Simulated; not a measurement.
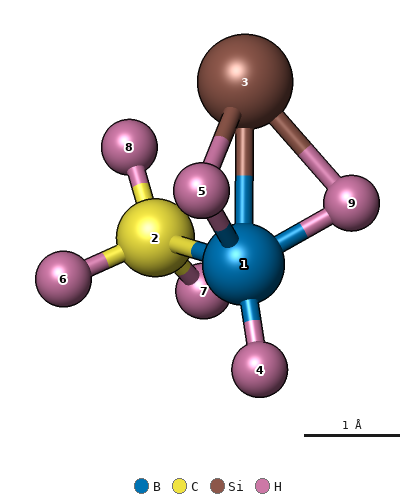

Figure 1. The structure as given in the input (ball-and-stick view, seen at a tilt; atoms are numbered from 1 in the order of the input).

# Single-point calculation, with input and output: CH6BSi (charge +1)

CH6BSi, charge +1, computed with RHF-CCSD(T), frozen core/def2-TZVPP.

The geometry comes from this level: PBE0-D4/def2-TZVP.

Input
```yaml
crystal:
  periodic: [false, false, false]
  atoms:
    - {symbol: B, position_ang: [-0.288407, 0.047211, -0.715495]}
    - {symbol: C, position_ang: [0.922440, -0.673844, 0.150892]}
    - {symbol: Si, position_ang: [-0.651351, 0.540108, 1.115205]}
    - {symbol: H, position_ang: [-0.324649, -0.083070, -1.889468]}
    - {symbol: H, position_ang: [-0.338084, 1.313707, -0.364623]}
    - {symbol: H, position_ang: [1.834297, -0.251581, -0.276081]}
    - {symbol: H, position_ang: [0.811014, -1.734652, -0.082431]}
    - {symbol: H, position_ang: [1.126772, -0.672719, 1.242285]}
    - {symbol: H, position_ang: [-1.433661, -0.273976, -0.154359]}
basis:
  gaussian: {orbitals: def2-TZVPP}
total_charge: 1
correlation: {method: ccsd_t}
```

Machine: 2 threads of Arm Neoverse V1, 23 GiB of memory available, shared host.

Run as:
```bash
dft run in.yaml --threads 2 --pin off --events-out ev --progress --plain --max-ram 4352MiB
```

Output
```
Functional definition: HF
  name "HF"
  cite "Fock, Z. Phys. 61, 126 (1930) doi:10.1007/BF01340294"
  parent pbe
  exchange = exact_x
  correlation = 0
1074 factors; integrals over basis functions are off by at most 1.4e-3 eV
mean field evaluation 1: about -9646.2049 eV, gradient 4.3e1 eV
mean field evaluation 2: about -9646.2107 eV, gradient 4.3e1 eV
mean field evaluation 4: about -9651.2610 eV, gradient 3.2e0 eV
mean field evaluation 8: about -9651.3201 eV, gradient 1.6e-1 eV
mean field evaluation 16: about -9651.3132 eV, gradient 5.3e-1 eV
mean field -9651.32030505 eV, -354.6794793108 hartree, gradient 8.0e-6 eV, S^2 0.000000; 0 other end points of the search recorded, 0 dependent functions left out
7 core orbitals not correlated: weight in the atoms' cores, before any rotation towards them, 1.000 or more for the frozen orbitals, at most 0.000 for the correlated occupied ones
reference -9651.32030505 eV, -354.6794793108 hartree; 8, 8 occupied and 173, 173 virtual orbitals, 1074 factors
second order -10.98090794 eV of doubles, -0.00000000 eV of singles
cycle   1  -11.71496517 eV  change   -7.3e-1 eV  update   8.0e-2
cycle   2  -12.07010273 eV  change   -3.6e-1 eV  update   2.6e-2
cycle   3  -12.11402193 eV  change   -4.4e-2 eV  update   9.5e-3
cycle   4  -12.10957599 eV  change    4.4e-3 eV  update   2.4e-3
cycle   5  -12.10894080 eV  change    6.4e-4 eV  update   8.1e-4
cycle   6  -12.10886000 eV  change    8.1e-5 eV  update   2.5e-4
cycle   7  -12.10882168 eV  change    3.8e-5 eV  update   8.0e-5
cycle   8  -12.10884170 eV  change   -2.0e-5 eV  update   3.1e-5
cycle   9  -12.10884042 eV  change    1.3e-6 eV  update   9.0e-6
perturbative correction -0.50652468 eV, -0.0186144387 hartree
Total energy: -9663.93567016 eV, -355.1430854273 hartree
```

Key numbers

| quantity | value |
| --- | --- |
| outcome | converged |
| total energy | −9663.9357 eV |
| mean-field energy | −9651.3203 eV |
| CCSD correlation | −12.1088 eV |
| (T) correction | −0.5065 eV |
| T1 diagnostic | 0.012 |
| SCF solution under orbital rotations | stable |
| wall time | 26 s (CPU time 52 s) |
| peak memory | 1.9 GiB |
